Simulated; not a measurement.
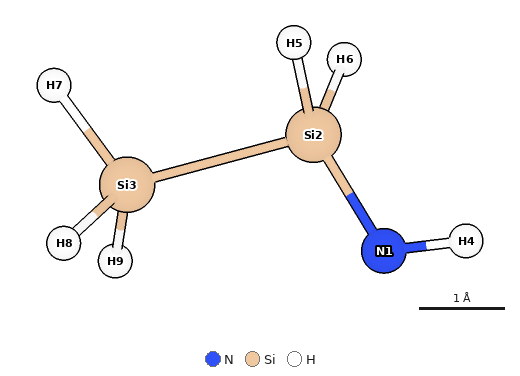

**Figure 1.** The structure (ball-and-stick view, seen at an oblique angle; atoms are numbered from 1 in the order of the input).

Single-point calculation of Si₂NH₆ (charge −1)

Si₂NH₆, charge −1, computed with RHF-CCSD(T), frozen core/def2-TZVPPD.

The geometry is a minimum found at another level. The geometry comes from this level: PBE0-D4/def2-TZVPD.

**Input file**
```yaml
crystal:
  periodic: [false, false, false]
  atoms:
    - {symbol: N, position_ang: [-1.844679, 0.386259, -0.817029]}
    - {symbol: Si, position_ang: [-0.242244, 0.726914, -0.600804]}
    - {symbol: Si, position_ang: [0.671235, -0.894644, 0.847950]}
    - {symbol: H, position_ang: [-2.360022, 1.014587, -1.425846]}
    - {symbol: H, position_ang: [0.762287, 0.688212, -1.760336]}
    - {symbol: H, position_ang: [0.231477, 2.023939, 0.068804]}
    - {symbol: H, position_ang: [2.138212, -0.689460, 1.126972]}
    - {symbol: H, position_ang: [0.594651, -2.308186, 0.346502]}
    - {symbol: H, position_ang: [0.049082, -0.947601, 2.213778]}
basis:
  gaussian: {orbitals: "def2-TZVPPD.json"}
total_charge: -1
correlation: {method: ccsd_t}
```

Launched with:
```bash
dft run in.yaml --threads 2 --pin off --events-out ev --progress --plain --max-ram 4352MiB
```

**Output**
```
Functional definition: HF
  name "HF"
  cite "Fock, Z. Phys. 61, 126 (1930) doi:10.1007/BF01340294"
  parent pbe
  exchange = exact_x
  correlation = 0
1321 factors; integrals over basis functions are off by at most 1.0e-3 eV
mean field evaluation 1: about -17299.0631 eV, gradient 3.0e1 eV
mean field evaluation 2: about -17299.1965 eV, gradient 3.0e1 eV
mean field evaluation 4: about -17301.9290 eV, gradient 4.1e0 eV
mean field evaluation 8: about -17302.0114 eV, gradient 2.7e-1 eV
mean field evaluation 16: about -17302.0121 eV, gradient 1.5e-6 eV
mean field -17302.01205076 eV, -635.8372151405 hartree, gradient 1.5e-6 eV, S^2 0.000000; 0 other end points of the search recorded, 0 dependent functions left out
11 core orbitals not correlated: weight in the atoms' cores, before any rotation towards them, 1.000 or more for the frozen orbitals, at most 0.000 for the correlated occupied ones
reference -17302.01205076 eV, -635.8372151405 hartree; 10, 10 occupied and 214, 214 virtual orbitals, 1321 factors
second order -13.51209469 eV of doubles, -0.00000000 eV of singles
cycle   1  -14.13649291 eV  change   -6.2e-1 eV  update   1.0e-1
cycle   2  -14.56907049 eV  change   -4.3e-1 eV  update   3.4e-2
cycle   3  -14.69241075 eV  change   -1.2e-1 eV  update   1.9e-2
cycle   4  -14.68533072 eV  change    7.1e-3 eV  update   4.8e-3
cycle   5  -14.68280852 eV  change    2.5e-3 eV  update   2.5e-3
cycle   6  -14.68316615 eV  change   -3.6e-4 eV  update   8.4e-4
cycle   7  -14.68294436 eV  change    2.2e-4 eV  update   3.6e-4
cycle   8  -14.68285419 eV  change    9.0e-5 eV  update   1.6e-4
cycle   9  -14.68290306 eV  change   -4.9e-5 eV  update   7.8e-5
cycle  10  -14.68294264 eV  change   -4.0e-5 eV  update   3.3e-5
cycle  11  -14.68291436 eV  change    2.8e-5 eV  update   1.7e-5
cycle  12  -14.68291763 eV  change   -3.3e-6 eV  update   7.0e-6
```

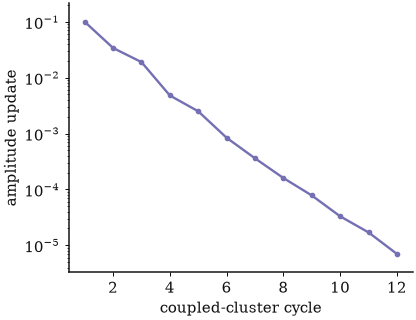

**Figure 2.** Convergence of the coupled-cluster equations: amplitude update against the coupled-cluster cycle. The residual falls at every step.

```
perturbative correction -0.61606697 eV, -0.0226400436 hartree
Total energy: -17317.31103536 eV, -636.3994424544 hartree
```

**Summary**

- outcome: converged
- total energy: −17317.3110 eV
- mean-field energy: −17302.0121 eV
- CCSD correlation: −14.6829 eV
- (T) correction: −0.6161 eV
- T1 diagnostic: 0.015
- SCF solution under orbital rotations: stable
- hardware: 2 threads of AMD EPYC, 23 GiB of memory available, shared host
- wall time: 75 s (CPU time 2.5 min)
- peak memory: 3.9 GiB
